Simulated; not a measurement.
# Cu3Sb (Pm-3m): convergence test of the plane-wave cutoff in Python

How high a cutoff does Cu3Sb (Pm-3m) need? Wanted for Cu3Sb (Pm-3m): a convergence test of the plane-wave cutoff.

Computed with an electronic-structure code, driven from Python. Level of theory: DFT r2SCAN+D3(BJ) with three-body term, plane waves, PAW.

### 1 The system

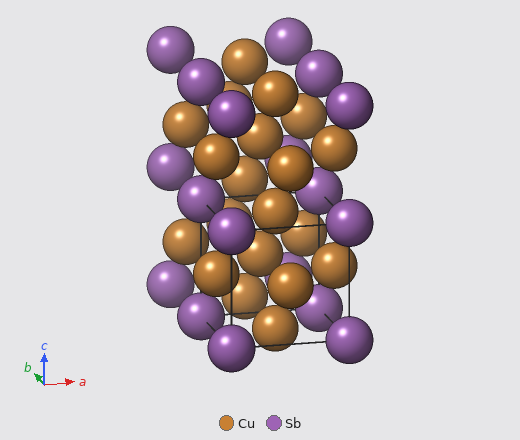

The structure that the script starts from, seen slightly off an axis (copper orange, antimony purple). 1×2×2 cells are drawn. Atoms on cell faces are repeated.

POSCAR, read by the script:

```text
Cu3Sb
1.0
   3.89733700    0.00000000    0.00000000
   0.00000000    3.89733700    0.00000000
   0.00000000    0.00000000    3.89733700
Cu Sb
3 1
Direct
   0.50000000    0.50000000    0.00000000
   0.50000000    0.00000000    0.50000000
   0.00000000    0.50000000    0.50000000
   0.00000000    0.00000000    0.00000000
```

### 2 Script

cu3sb_ecut.py

```python
"""Convergence of Cu3Sb with the plane-wave cutoff."""

import warnings

import dft as az
from ase.io import read
import pandas as pd

warnings.simplefilter("ignore", az.DeckWarning)

atoms = read("POSCAR", format="vasp")
crystal = az.Crystal.from_ase(atoms)

base = (
    crystal.calculation()
    .functional("r2scan", dispersion="d3bjatm")
    .kpoints(5)
    .occupations("Fermi-Dirac")
    .eigensolver("auto", full_accuracy=True)
    .scf(tolerance=1e-06, extra_bands=6)
    .stress()
)

rows = []
for value in [300, 350, 400, 450]:
    r = base.basis(value).run().report
    rows.append((value, r["free_energy_ev"] / len(r["lattice"]["sites"]), r["n_iterations"], sum(r["stress_gpa"][i][i] for i in range(3)) / 3, r["n_pw"]))

table = pd.DataFrame(rows, columns=["cutoff (eV)", "F/atom (eV)", "iterations", "P (GPa)", "plane waves"])
print(table.round(5).to_string(index=False))

# the last row is the reference
for row in rows[:-1]:
    shift = 1000 * (row[1] - rows[-1][1])
    print(f"{row[0]}: {shift:+.2f} meV/atom" + ("  (within 2 meV)" if abs(shift) < 2 else ""))
```

### 3 What the engine is handed

The package turns the script's settings into the engine's input (first run):

```yaml
crystal:
  lattice:
    - [3.897337, 0.0, 0.0]
    - [0.0, 3.897337, 0.0]
    - [0.0, 0.0, 3.897337]
  atoms:
    - { symbol: Cu, position: [0.5, 0.5, 0.0] }
    - { symbol: Cu, position: [0.5, 0.0, 0.5] }
    - { symbol: Cu, position: [0.0, 0.5, 0.5] }
    - { symbol: Sb, position: [0.0, 0.0, 0.0] }
basis:
  ecutwfc: 300.0
kpoints:
  mp_grid:
    grid: [5, 5, 5]
hamiltonian:
  xc: r2scan
  dispersion: d3bjatm
scf:
  n_extra_bands: 6
  convergence:
    dr2_threshold: 1.0e-06
  occupations:
    method: fermi_dirac
  eigensolver:
    kind: auto
    full_accuracy: true
output:
  stress: true
```

### 4 The run

Launch:

```
python cu3sb_ecut.py
```

The program printed:

```text
 cutoff (eV)  F/atom (eV)  iterations  P (GPa)  plane waves
         300  -6598.13878           8 -4.35638          739
         350  -6598.32225           7 -4.22444          895
         400  -6598.32916           8 -4.23597         1045
         450  -6598.33119           8 -4.23790         1309
300: +192.41 meV/atom
350: +8.94 meV/atom
400: +2.03 meV/atom
```

It took 16 s on 1 thread, shared host.

### 5 Inputs of later runs

The engine's inputs for the other runs:

Run 2, against run 1:

```diff
@@ -12 +12 @@
-  ecutwfc: 300.0
+  ecutwfc: 350.0
```

Run 3, against run 1:

```diff
@@ -12 +12 @@
-  ecutwfc: 300.0
+  ecutwfc: 400.0
```

Run 4, against run 1:

```diff
@@ -12 +12 @@
-  ecutwfc: 300.0
+  ecutwfc: 450.0
```

Lines on the test bed's own set-up are left out of the output.

### 6 The runs side by side

The 4 runs, in the order started:

| run | cutoff (eV) | energy from run 4 (meV/atom) | pressure (GPa) | SCF cycles | CPU time (s) |
| --- | --- | --- | --- | --- | --- |
| 1 | 300 | 192.41 | -4.36 | 8 | 2.6 |
| 2 | 350 | 8.94 | -4.22 | 7 | 2.4 |
| 3 | 400 | 2.03 | -4.24 | 8 | 4.6 |
| 4 | 450 | 0.00 | -4.24 | 8 | 4.5 |

Energies are free energies F = E - TS of the smeared occupations. 

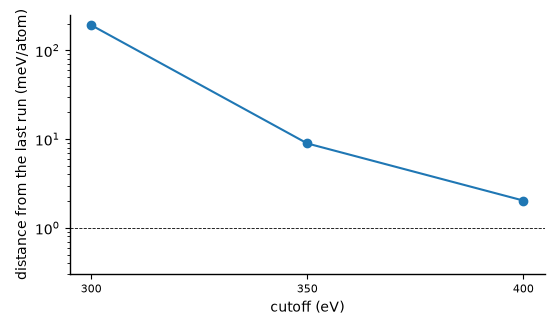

How far each run lies from the last one; the dashed line marks 1 meV/atom.

### 7 What came out

| quantity | value |
| --- | --- |
| runs compared | 4 |
| last run but one, from the last | +2.03 meV/atom |
| within 5 meV/atom of the last run from | 400 |

**Reading.** Runs 1, 2, 3, 4: each has a cutoff under the recommended one, so what rests on them isn't a property of the system. From cutoff 400 eV on it stays within 5 meV/atom of the last run, but not within 1. The energy falls with every larger basis, as the variational principle has it. What to keep in mind:
- For a metal this k-point mesh is coarse: on a finer one energies can move by several to tens of meV an atom and pressures by half a GPa or more, differences at one mesh by less.
- The program warned that this SCF threshold is loose for forces or stresses.
- Pressure is positive in compression.
- The structure comes from a database of computed cells and needn't be a stable or known phase.
- Shifts are counted from the last row, which is itself no proven limit.
